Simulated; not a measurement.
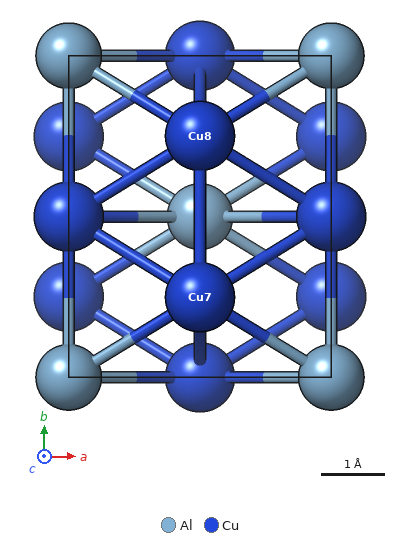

**Figure 1.** The input geometry (ball-and-stick view of the cell of the calculation, along the c axis; atoms are numbered from 1 in the order of the input).

Single-point calculation of AlCu$_{3}$

System: AlCu$_{3}$ (8 atoms in the cell).
Method: DFT r2SCAN, scalar-relativistic, plane waves, PAW, no spin polarisation.

The structure derives from a Materials Project entry. It belongs to a series of runs on one base structure; here: the same crystal in its conventional cell. Figures and captions count atoms from 1; the log counts them from 0 in places.

The input:
```yaml
crystal:
  lattice:
    - [4.1881747667, 0.0, 0.0]
    - [0.0, 5.1299665431, 0.0]
    - [0.0, 0.0, 4.485072289]
  atoms:
    - { symbol: Al, position: [0.0, 0.0, 0.6644633989] }
    - { symbol: Al, position: [0.5, 0.5, 0.3355366011] }
    - { symbol: Cu, position: [0.0, 0.5, 0.6671697459] }
    - { symbol: Cu, position: [0.5, 0.0, 0.3328302541] }
    - { symbol: Cu, position: [0.0, 0.2509049982, 0.1638238795] }
    - { symbol: Cu, position: [0.0, 0.7490950018, 0.1638238795] }
    - { symbol: Cu, position: [0.5, 0.2490950018, 0.8361761205] }
    - { symbol: Cu, position: [0.5, 0.7509049982, 0.8361761205] }
basis:
  ecutwfc: 500
kpoints:
  mp_grid: { grid: [8, 8, 8] }
hamiltonian:
  xc: r2scan
scf:
  occupations: { method: gaussian, width: 0.1 }
output:
  forces: true
  stress: true
  eigenvalues: true
```

Run on 2 threads of Intel Xeon @ 2.50GHz (Skylake/Cascade Lake), 189 GiB of memory available, shared host.

Run as:
```bash
dft run input.yaml --threads 2 --pin off --max-ram 5120MiB --backend cpu --events-out ev --progress --plain --runs-dir out
```

What the program printed:
```
Engine: dft, x86_64-unknown-linux-gnu
Pseudopotentials: kind: paw
Pseudopotential: Al, paw, valence charge 3, recommended cutoff 500 eV (meta_gga), Al.paw
Pseudopotential: Cu, paw, valence charge 19, recommended cutoff 500 eV (meta_gga), Cu.paw
Functional definition: r2SCAN
  parameter k0 = 0.174
  parameter k1 = 0.065
  parameter a1 = 4.9479
  exchange = r2scan_x(k0 = k0, k1 = k1, a1 = a1)
  correlation = r2scan_c
Crystal: 8 atoms, lattice volume = 96.363 Å³
Basis set: ecut = 500 eV, 2441 PW (Γ), exchange–correlation on 128×160×144 points (64 copies of the dense FFT grid, shifted against one another)
Bands: 72, of which v1, the nominal top of the filled ones, is band 60 counted from 1 (59 counted from 0)
Symmetry: 8 space group operations
Space group: Pmmn (ITA 59), of the structure as read, at distance tolerance 4.6e-5 Å
k-points: 125 of 512
Non-local potential: Al, projectors of the file, l = 0: 2, l = 1: 2, l = 2: 1
Non-local potential: Cu, projectors of the file, l = 0: 3, l = 1: 2, l = 2: 3, l = 3: 1
PAW form: soft (Blöchl's): semilocal exchange-correlation on the pseudo side does not see the compensation charge
PAW frozen core: Al, regenerated for the run's functional (the file was generated under x = pbe(κ = 0.804, μ = 0.2195149727645171), c = pbe(β = 0.06672455060314922))
PAW frozen core: Cu, regenerated for the run's functional (the file was generated under x = pbe(κ = 0.804, μ = 0.2195149727645171), c = pbe(β = 0.06672455060314922))
PAW one-centre angular grid: Al, 302 points (default); XC on 160 Gauss nodes
PAW one-centre angular grid: Cu, 590 points (default); XC on 160 Gauss nodes
Initial density: superposition of atomic densities (neutral atoms: chi_scale 0, normalization atom), corrected by the library's trained network
Initial wavefunctions: pseudopotential atomic-orbital guess
Functional: x = r2scan, c = r2scan; τ floored in thin density (d = 2e-4 eV/Å³)
SCF iter   1: F=—  HF=-40869.981870 eV  |F-HF|=—  |Δ(HF+E_count)|=         —  Δρ=3.67e-2  dr2=7.89e-1  dr2_τ=1.56e-2  ethr=1.77e-3  ⟨swp⟩=5.1  Hψ=32427  notcnv=0  defer=111
preconditioner: auto → Kerker (q_TF=auto, 2.830 Å⁻¹)  [metal: Δε(μ)=0.010 eV  Ē_g=9.491 eV  σ=0.100 eV  W_gap=0.05  n_scr=34 (ndim 8)  ℏωp=32.1 eV  f_vac=0.000  D(μ)=2.28/eV (n_scr^D=18)]
SCF iter   2: F=—  HF=-40869.946183 eV  |F-HF|=—  |Δ(HF+E_count)|=   3.57e-2  Δρ=1.46e-2  dr2=8.60e-2  dr2_τ=6.76e-3  ethr=6.57e-4  ⟨swp⟩=2.0  Hψ=15346  notcnv=0  defer=657
SCF iter   3: F=—  HF=-40869.883465 eV  |F-HF|=—  |Δ(HF+E_count)|=   6.27e-2  Δρ=7.64e-3  dr2=4.94e-2  dr2_τ=2.12e-4  ethr=7.17e-5  ⟨swp⟩=2.0  Hψ=16241  notcnv=0  defer=657
SCF iter   4: F=—  HF=-40869.870935 eV  |F-HF|=—  |Δ(HF+E_count)|=   1.25e-2  Δρ=1.41e-3  dr2=2.49e-3  dr2_τ=3.79e-5  ethr=4.12e-5  ⟨swp⟩=1.2  Hψ=10477  notcnv=0  defer=657
SCF iter   5: F=—  HF=-40869.872928 eV  |F-HF|=—  |Δ(HF+E_count)|=   1.99e-3  Δρ=3.40e-3  dr2=7.31e-3  dr2_τ=3.78e-5  ethr=2.07e-6  ⟨swp⟩=2.0  Hψ=15383  notcnv=0  defer=657
SCF iter   6: F=—  HF=-40869.871538 eV  |F-HF|=—  |Δ(HF+E_count)|=   1.39e-3  Δρ=5.50e-4  dr2=3.33e-4  dr2_τ=3.03e-6  ethr=2.07e-6  ⟨swp⟩=2.0  Hψ=12639  notcnv=0  defer=657
SCF iter   7: F=—  HF=-40869.871451 eV  |F-HF|=—  |Δ(HF+E_count)|=   8.64e-5  Δρ=2.28e-4  dr2=3.66e-5  dr2_τ=1.77e-7  ethr=2.78e-7  ⟨swp⟩=2.0  Hψ=12858  notcnv=0  defer=657
SCF iter   8: F=—  HF=-40869.871451 eV  |F-HF|=—  |Δ(HF+E_count)|=   5.77e-7  Δρ=3.22e-5  dr2=5.34e-7  dr2_τ=9.49e-9  ethr=3.05e-8  ⟨swp⟩=2.0  Hψ=12659  notcnv=0  defer=657
SCF iter   9: F=-40869.871451 eV  HF=-40869.871451 eV  |F-HF|=2.01e-8  |Δ(HF+E_count)|=   3.09e-8  Δρ=6.61e-6  dr2=2.90e-8  dr2_τ=3.28e-10  ethr=8.33e-11  ⟨swp⟩=8.7  Hψ=39426  notcnv=0
SCF 1 converged in 9 iterations: F = -40869.871451 eV  dr2 = 2.90e-8
  greatest PAW one-centre occupation: 1.000 electrons in one spin orbital (limit 2), on the Cu atom at site 3 (counted from 0), in its partial waves of l = 0
SCF converged after 9 iterations
Free energy (F): -40869.871451 eV
Harris-Foulkes:  -40869.871451 eV  (|F-HF|=2.01e-8)
Internal energy: -40869.859673 eV  (E = F + TS)
E sigma→0 (E₀):  -40869.865562 eV
Entropy (-TS):   -0.011778 eV (-1.472 meV/atom)
Fermi energy:    15.258088 eV
--- Per-component energies (eV) ---
  E_band       = -2470.704902
  E_kinetic    = 1848.579766
  E_local      = -27930.543156  (includes V_loc(G=0)·N_el)
  E_nonlocal   = 2379.829022
  E_hartree    = 12464.220570
  E_xc         = -580.683650
  E_vxc        = -818.534379  (∫ρ·V_xc dr)
  E_paw        = -11005.611001  (= ΣΔE_a)
  E_vpaw       = -2936.288611  (= ΣTr[D̂ρ^β])
  E_aug_tail   = 0.000845  (compensation charges beyond the density's cutoff)
  E_vtau       = 57.795917  (kinetic-family band-sum trace: ∫τ·v_τ [+ j·A + Jᵃ·Aᵃ] dr)
  E_ewald      = -18043.725205
  E_core_change = -1.926864  (= ΣΔE_core)
  E_smearing   = -0.011778  (= −TS)
  E_closure    = -0.000000  (closes the sum)
  Σ components = -40869.871451   (vs F -40869.871451, Δ=0.00e0)
--- Forces (eV/Å), atoms counted from 1 ---
  atom   1  Al     0.00000000     0.00000000    -0.00041549
  atom   2  Al     0.00000000     0.00000000     0.00041549
  atom   3  Cu     0.00000000     0.00000000    -0.00046538
  atom   4  Cu     0.00000000     0.00000000     0.00046538
  atom   5  Cu     0.00000000    -0.00189968    -0.00119899
  atom   6  Cu     0.00000000     0.00189968    -0.00119899
  atom   7  Cu     0.00000000     0.00189968     0.00119899
  atom   8  Cu     0.00000000    -0.00189968     0.00119899
  max |Σ_I F_I| component: 8.67e-19 eV/Å
--- Stress (GPa, compression-positive) ---
       -0.012044       0.000000       0.000000
        0.000000       0.038220       0.000000
        0.000000       0.000000       0.006931
  P = ⅓ Tr σ = 0.0110 GPa (0.110 kbar)
--- Band table (eV; the first three rows and the last of 125) ---
  k-point 0: bands = ["-101.7689", "-101.7658", "-101.7547", "-101.7533", "-101.7532", "-101.7488", "-57.6193", "-57.6181", "-57.6174", "-57.6083", "-57.5963", "-57.5957", "-57.5896", "-57.5860", "-57.5790", "-57.5723", "-57.5705", "-57.5621", "-57.5533", "-57.5465", "-57.5308", "-57.5241", "-57.5209", "-57.5199", "4.0850", "8.6585", "9.1106", "9.9055", "10.1824", "10.3079", "10.4244", "10.4576", "10.6007", "10.6392", "10.7354", "10.9324", "11.1043", "11.2547", "11.4347", "11.4670", "11.5323", "11.7420", "11.7630", "11.8298", "11.9045", "12.1121", "12.2073", "12.2848", "12.4235", "12.4640", "12.5142", "12.5808", "12.6158", "12.6545", "12.7442", "12.8723", "12.9902", "13.5389", "13.9680", "14.9310", "17.0855", "18.6573", "19.0677", "19.4173", "19.5813", "19.8860", "20.0046", "21.2650", "21.3369", "21.8391", "22.1207", "23.0877"]
  k-point 1: bands = ["-101.7687", "-101.7658", "-101.7551", "-101.7533", "-101.7530", "-101.7488", "-57.6213", "-57.6178", "-57.6170", "-57.6075", "-57.5961", "-57.5961", "-57.5896", "-57.5856", "-57.5781", "-57.5711", "-57.5704", "-57.5626", "-57.5533", "-57.5461", "-57.5316", "-57.5252", "-57.5209", "-57.5199", "4.2098", "8.5739", "9.1917", "9.5633", "10.1423", "10.3011", "10.4670", "10.5958", "10.6125", "10.6327", "10.7325", "10.9052", "11.0850", "11.2439", "11.4378", "11.4608", "11.5577", "11.7416", "11.7709", "11.7923", "11.9699", "11.9899", "12.1095", "12.2025", "12.2806", "12.4096", "12.4523", "12.6289", "12.7042", "12.7412", "12.8877", "12.9838", "13.1141", "13.2071", "13.9494", "15.8943", "17.1225", "17.5347", "17.8422", "19.7352", "20.0123", "20.4749", "20.4756", "20.6891", "21.4302", "21.7991", "22.1456", "24.0229"]
  k-point 2: bands = ["-101.7681", "-101.7659", "-101.7558", "-101.7533", "-101.7528", "-101.7488", "-57.6240", "-57.6189", "-57.6159", "-57.6054", "-57.5970", "-57.5960", "-57.5895", "-57.5843", "-57.5757", "-57.5701", "-57.5686", "-57.5636", "-57.5533", "-57.5452", "-57.5340", "-57.5279", "-57.5210", "-57.5198", "4.5793", "8.0163", "9.2604", "9.4204", "10.1170", "10.1966", "10.4253", "10.6030", "10.6121", "10.7389", "10.8473", "10.9620", "11.0075", "11.2695", "11.3640", "11.5121", "11.5264", "11.6975", "11.7042", "11.7201", "11.8290", "12.0763", "12.1293", "12.1817", "12.2734", "12.3729", "12.3776", "12.5571", "12.6588", "12.7775", "12.9252", "12.9585", "12.9941", "13.9061", "14.0251", "16.3621", "16.4355", "17.0704", "17.7093", "18.6076", "20.2664", "20.3832", "20.4991", "21.1039", "21.4542", "23.2175", "23.3004", "24.4505"]
  k-point 124: bands = ["-101.7658", "-101.7658", "-101.7534", "-101.7534", "-101.7531", "-101.7531", "-57.6320", "-57.6320", "-57.5942", "-57.5942", "-57.5923", "-57.5923", "-57.5806", "-57.5806", "-57.5750", "-57.5750", "-57.5645", "-57.5645", "-57.5519", "-57.5519", "-57.5365", "-57.5365", "-57.5282", "-57.5282", "8.3309", "8.3309", "8.9364", "8.9364", "9.3036", "9.3036", "9.8324", "9.8324", "10.8513", "10.8513", "10.9913", "10.9913", "11.1848", "11.1848", "11.4067", "11.4067", "11.4937", "11.4937", "11.6871", "11.6871", "11.8419", "11.8419", "12.1150", "12.1150", "12.1153", "12.1153", "12.7261", "12.7261", "12.8144", "12.8144", "12.8251", "12.8251", "12.9079", "12.9079", "13.1997", "13.1997", "13.2862", "13.2862", "22.3682", "22.3682", "22.8643", "22.8643", "23.3555", "23.3555", "23.5844", "23.5844", "25.4530", "25.4530"]
```

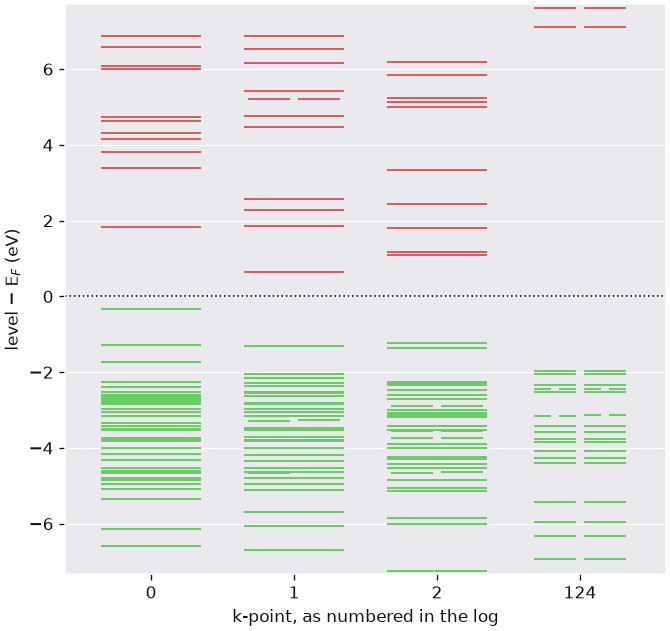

**Figure 2.** Kohn–Sham levels near the Fermi level (dotted) at the few k-points that the log prints; levels within 0.02 eV of each other stand side by side. The system is metallic on the full mesh.

Summary:

```json
{"quantity": "outcome", "value": "converged"}
{"quantity": "space group (tolerance 0.01 Å)", "value": "Pmmn (59)"}
{"quantity": "electrons treated", "value": "120"}
{"quantity": "free energy", "value": "−40869.8715 eV"}
{"quantity": "Fermi energy", "value": "15.258 eV"}
{"quantity": "gap on the k-point mesh", "value": "none (metallic)"}
{"quantity": "pressure", "value": "0.01 GPa"}
{"quantity": "largest force (length of the vector)", "value": "0.002 eV/Å"}
{"quantity": "wall time", "value": "2.2 min (CPU time 4.2 min)"}
{"quantity": "peak memory", "value": "1.1 GiB"}
```
